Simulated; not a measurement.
# H₂: holes along c and perpendicular to it

H₂ in the tetragonal space group I4/mmm; a = 3.554 Å and c = 4.483 Å. The plot compares the c axis with directions perpendicular to it, at 300 K. The bands were computed in the unnamed code with PBEsol on 16 × 16 × 16 k-points. The Boltzmann equation is solved for rigid bands with a constant relaxation time τ. The cell was relaxed with the same functional.

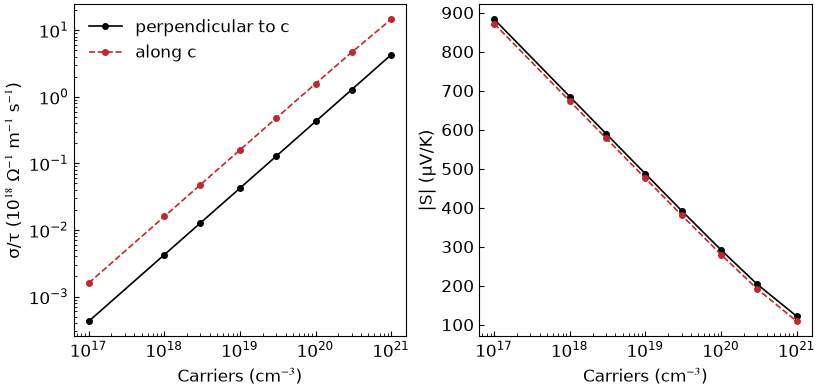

At 10²⁰ holes per cm³ σ/τ is 3.7 times as large along c as perpendicular to it, while |S| differs by 12 µV/K (291 perpendicular to c, 280 along it). That is typical of a band with unequal masses: the masses set the conductivity in each direction, while the Seebeck coefficient depends mainly on where the Fermi level lies. The ratio is that of σ/τ; a relaxation time that depends on direction would change it. A crystal with so wide a gap can hardly be doped like this; the curves show what its bands alone would give. Whether H₂ takes this structure at room conditions isn't tested here.

Measured cost of this study's runs, whether or not they are used above (unnamed code, PBEsol, H, 2 atoms, cutoff 420 eV), all on 2 threads of Arm Neoverse N1, shared host:

| run | k-mesh | dense mesh | runs | wall time |
| --- | --- | --- | --- | --- |
| SCF | 8×8×8 | – | 1 | 1.1 s |
| cell relaxation | 8×8×8 | – | 1 | 1.7 s |
| cell relaxation | 10×10×10 | – | 3 | 1.9 to 11 s each |
| SCF | 10×10×10 | – | 1 | 4.4 s |
| SCF, dense-mesh levels and bands, from a saved state | 10×10×10 | 16×16×16 | 1 | 2.9 s |
| SCF and states at listed k-points, from a saved state | 10×10×10 | – | 1 | 1.9 s |
